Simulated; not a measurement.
# Si3N4 (I-43d): a band-gap study from PBE to G0W0 at the band limit, part 3 of 3

Wanted: the gap of Si3N4 (I-43d) by functionals, hybrids and G0W0, carried to the basis limit, with what remains uncertain.

Density functionals, hybrids, G0W0, plane waves, PAW. Known limits of the many-body steps: not at the basis limit.

So far. Step 10 (G0W0, 4×4×4 mesh, 566 empty bands, screening to 150 eV): Against the run with 4×4×4 mesh, 200 empty bands, screening to 75 eV, the gap moves by +0.25 eV. Step 11 (G0W0@HSE06, 4×4×4 mesh, 566 empty bands, screening to …): Against the run with 4×4×4 mesh, 566 empty bands, screening to 150 eV on PBE, the gap moves by +0.60 eV, while the start moved by +1.38 eV.

In doubt: masses and optical values from hybrid runs of this build are listed as unsure (steps 11, 13), which bears on the screening that GW takes from such a start.

## Step 12: G0W0@PBE, 4×4×4 mesh, 566 empty bands, screening to 150 eV, plasmon pole

A plasmon pole stands in for the full frequency dependence of the screening; this run shows what that costs in accuracy.

This step: G0W0 on PBE, plane waves, PAW.

File input.yaml:

```yaml
crystal:
  lattice:
    - [-3.23735, 3.23735, 3.23735]
    - [3.23735, -3.23735, 3.23735]
    - [3.23735, 3.23735, -3.23735]
  atoms:
    - { symbol: Si, position: [0.25, 0.125, 0.875] }
    - { symbol: Si, position: [0.875, 0.25, 0.125] }
    - { symbol: Si, position: [0.75, 0.375, 0.625] }
    - { symbol: Si, position: [0.625, 0.75, 0.375] }
    - { symbol: Si, position: [0.125, 0.875, 0.25] }
    - { symbol: Si, position: [0.375, 0.625, 0.75] }
    - { symbol: "N", position: [0.5628, 0.5628, 0.5628] }
    - { symbol: "N", position: [0.4372, 0.5, 0.0] }
    - { symbol: "N", position: [0.5, 0.0, 0.9372] }
    - { symbol: "N", position: [0.0, 0.4372, 0.5] }
    - { symbol: "N", position: [0.9372, 0.5, 0.0] }
    - { symbol: "N", position: [0.0628, 0.0628, 0.0628] }
    - { symbol: "N", position: [0.0, 0.9372, 0.5] }
    - { symbol: "N", position: [0.5, 0.0, 0.4372] }
kpoints:
  mp_grid: { grid: [4, 4, 4] }
hamiltonian:
  xc: pbe
scf:
  occupations: { method: fixed }
gw:
  n_empty_bands: 566
  ecut_chi: 150.0
  qp_bands: [v4, c4]
  qp_kpoints: band_edges
  screening: { model: godby_needs }
```

Launch:

```
dft run input.yaml --threads 3 --pin off --max-ram 64512MiB --backend cuda --events-out ev --progress --plain --runs-dir out --devices 1 --max-vram 24GiB  # rebuilt from the run's record
```

Numbers of over 12 decimals in the logs are rounded to 6 here.

What it wrote:

```text
GPUs: using 1 of 1 available (devices: 1).
[...]
GPU FFT provider: cuFFT
GPU libraries: cuBLAS 13.8.1, cuFFT 12.4.0, cuSOLVER 12.3.2
Crystal: 14 atoms, lattice volume = 135.715 Å³
Basis set: ecut = 420 eV, 2659 PW (Γ)
Bands: 46, of which v1, the nominal top of the filled ones, is band 32 counted from 1 (31 counted from 0)
Symmetry: 24 space group operations
[...]
k-points: 8 of 64 (time reversal used)
[...]
0    36     14.0036    -8.7910    -4.3938   -14.0050  0.8292    14.8268    14.8238  root
[...]
7    33     14.7482    -6.8128    -4.5913   -12.0995  0.8347    15.4458    15.4435  root
     7    34     14.7482    -6.8128    -4.5913   -12.0995  0.8347    15.4458    15.4435  root
     7    35     14.7482    -6.8128    -4.5913   -12.0995  0.8347    15.4458    15.4435  root
     7    36     14.7482    -6.8128    -4.5913   -12.0995  0.8347    15.4458    15.4435  root
[key lines of the parts left out:]
SCF converged after 6 iterations
Free energy (F): -6900.412682 eV
Fermi energy:    9.319223 eV
```

It took 41 s on 1 × NVIDIA H100 80GB HBM3 (shared by 3 runs) with 3 threads of AMD EPYC 7R13 (Zen 3), shared host; peak memory 3.8 GiB; 88 s of CPU time.

Numbers from this step:

```
bands summed                                 : 598
plasmon-pole fit frequency                   : 25.50 eV
RPA ε∞ on this mesh (eigenvalues)            : 4.435, 4.435, 4.435
plane waves in the screening matrix          : 555
G0W0 gap on the mesh                         : 5.522 eV
k of the valence top                         : 0, 0, -0.5
k of the conduction bottom                   : 0.25, 0.25, -0.25
starting gap on the mesh                     : 4.126 eV
least direct G0W0 gap on the computed points : 5.776 eV
```

Against the run with 4×4×4 mesh, 566 empty bands, screening to 150 eV, the gap moves by −0.05 eV.

## Step 13: G0W0@PBE0, 4×4×4 mesh, 566 empty bands, screening to 150 eV

This step: G0W0 on PBE0, plane waves, PAW.

input.yaml: that of step 12 with these lines changed.

```diff
@@ -23,3 +23,3 @@
 hamiltonian:
-  xc: pbe
+  xc: pbe0
 scf:
@@ -31,2 +31,2 @@
   qp_kpoints: band_edges
-  screening: { model: godby_needs }
+  screening: { model: contour_deformation }
```

What it wrote:

```text
GPUs: using 1 of 1 available (devices: 1).
[...]
GPU FFT provider: cuFFT
GPU libraries: cuBLAS 13.8.1, cuFFT 12.4.0, cuSOLVER 12.3.2
Crystal: 14 atoms, lattice volume = 135.715 Å³
Basis set: ecut = 420 eV, 2659 PW (Γ)
Bands: 46, of which v1, the nominal top of the filled ones, is band 32 counted from 1 (31 counted from 0)
Symmetry: 24 space group operations
[...]
k-points: 8 of 64 (time reversal used)
[...]
0    35     14.9081    -8.4127    -4.1341   -12.7915  0.8530    15.1530    15.1527  root
     0    36     14.9081    -8.4127    -4.1341   -12.7915  0.8530    15.1530    15.1527  root
[...]
7    33     15.6422    -6.5454    -4.2827   -10.9706  0.8563    15.7849    15.7848  root
     7    34     15.6422    -6.5454    -4.2827   -10.9706  0.8563    15.7849    15.7848  root
     7    35     15.6422    -6.5454    -4.2827   -10.9706  0.8563    15.7849    15.7848  root
     7    36     15.6422    -6.5454    -4.2827   -10.9706  0.8563    15.7849    15.7848  root
[key lines of the parts left out:]
Free energy (F): -6905.262796 eV
Fermi energy:    7.984718 eV
```

It took 66 s on 1 × NVIDIA H100 80GB HBM3 (shared by 3 runs) with 3 threads; peak memory 2.2 GiB; 89 s of CPU time.

Numbers from this step:

```yaml
bands_summed: 598
rpa_eps_infinity_on_this_mesh_eigenvalues: 3.584, 3.584, 3.584
plane_waves_in_the_screening_matrix: 555
g0w0_gap_on_the_mesh: 6.375 eV
k_of_the_valence_top: 0, 0, -0.5
k_of_the_conduction_bottom: 0.25, 0.25, -0.25
starting_gap_on_the_mesh: 6.266 eV
least_direct_g0w0_gap_on_the_computed_points: 6.626 eV
```

Against the run with 4×4×4 mesh, 566 empty bands, screening to 150 eV on HSE06, the gap moves by +0.20 eV, while the start moved by +0.76 eV.

## Step 14: The ladder

Times are wall times on 1 × NVIDIA H100 80GB HBM3 (shared by 3 runs) with 3 threads of AMD EPYC 7R13 (Zen 3), shared host, good to a factor of about two. G0W0 rows are gaps on the mesh, lowered by the amount that the mesh misses the start's edges, a rough step that assumes the same correction there.

```csv
level,gap (eV),least direct gap (eV),time
PBE,4.06,4.24,5.7 s
LDA,3.92,4.09,3.3 s
r2SCAN,4.67,4.86,5.1 s
HSE06,5.47,5.66,29 s
PBE0,6.23,6.42,33 s
DDH-PBE0,5.91,6.09,38 s
G0W0@PBE (200 empty bands),5.26,-,6.5 s
G0W0@PBE (566 empty bands),5.51,-,23 s
G0W0@HSE06 (566 empty bands),6.14,-,65 s
"G0W0@PBE (566 empty bands, plasmon pole)",5.46,-,41 s
G0W0@PBE0 (566 empty bands),6.34,-,66 s
```

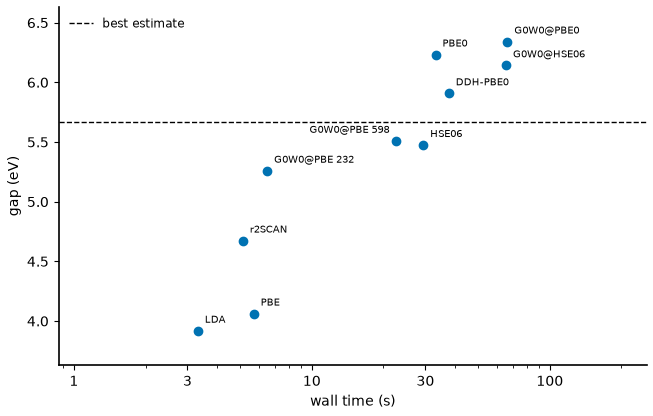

Result against wall time.

## Step 15: Adding up the best estimate

```csv
term,eV,running total (eV)
"G0W0 on the mesh, top rung",5.573,5.573
"to the limit, by a line in one over the bands through the two top rungs",+0.159,5.732
band edges off the mesh,−0.064,5.668
```

Changes that are not added in, each against a run with equal bands and cutoff:

```csv
change,eV
start HSE06,+0.60
plasmon pole in place of full frequency,−0.05
start PBE0,+0.80
```

## Step 16: What came out

- PBE gap: 4.06 eV, indirect
- HSE06: 5.47 eV
- PBE0: 6.23 eV
- DDH-PBE0: 5.91 eV
- G0W0, top rung on the mesh: 5.57 eV
- best estimate, G0W0@PBE: 5.67 eV
- GW settings of the top rung: 4×4×4 mesh, 566 empty bands, screening to 150 eV
- known limits: one-shot GW, static lattice; one k mesh, untested

What this shows: The best estimate for G0W0@PBE is 5.67 eV, indirect by PBE, against 4.06 eV at the start. The limit rests on the two highest rungs, unchecked by another pair. The term for edges off the mesh assumes that the correction there equals that on the mesh, which is rough. Of the changes left open the largest, +0.80 eV, comes from starting at PBE0. Among the functionals HSE06 comes nearest: −0.19 eV from the estimate. DDH-PBE0 is about as near. That ranking leans on the start chosen for G0W0. The RPA ε∞ on the GW mesh averages 4.4 against 4.7 from perturbation theory, which takes a denser mesh of its own and holds the xc response as well. All runs took 5.6 min, 61 % of it in G0W0.

[Paths, hosts, dates, memory and timing lines, banners, echoed tables and standing remarks are left out of the program output.]

[Logs are printed without paths, hosts, clocks, repeated set-up lines and the standing remarks that a program may print on its own settings, such as how far it seeks lower states.]

[Runs of the session that timed out or met a known fault of the program may be left out.]

[Cells called generated may have been cut or substituted from an entry of the Crystallography Open Database or the Materials Project.]

[Hosts, paths, dates, database ids (printed as entryN), source tags and the programs' standing remarks are cut or masked in the printed files.]
